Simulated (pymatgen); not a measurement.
# Fe₇Mo₆ seen with X-rays and with neutrons

Fe₇Mo₆ in the trigonal space group R3̄m; a = 4.740 Å and c = 26.003 Å. The two patterns below are simulations from the same structure, for Co Kα radiation (1.7903 Å) and neutrons of 1.594 Å (without magnetic scattering). The axis d doesn’t depend on the wavelength, so lines of the same planes stand at the same place.

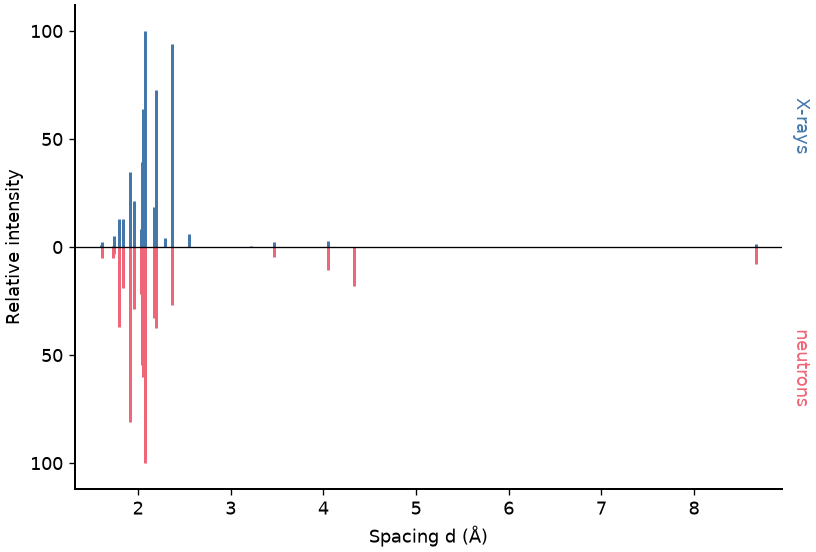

(116), at d = 2.079 Å, is the strongest line with both in the range shown. (205) goes from 35 % with X-rays to 81 % with neutrons. (110) goes from 94 % with X-rays to 27 % with neutrons. X-rays scatter from electrons, so Mo with 42 of them outweighs Fe with 26, and the atoms' scattering falls off towards small d. Neutrons scatter from nuclei, without such a fall-off, and with scattering lengths that have nothing to do with the number of electrons: 6.7 fm for Mo and 9.4 fm for Fe. The X-ray pattern was computed with B factors of 1.1 to 1.2 Å², the neutron pattern with B factors of 0.9 to 1.2 Å². Both patterns are scaled to their strongest line in the range shown, and some weak lines are left out.

Run times and hardware (pymatgen, Fe7Mo6), all on 1 thread of Arm Neoverse V1, shared host:

| run | wall time |
| --- | --- |
| X-ray powder pattern | 1.6 s |
| neutron powder pattern | 1.5 s |
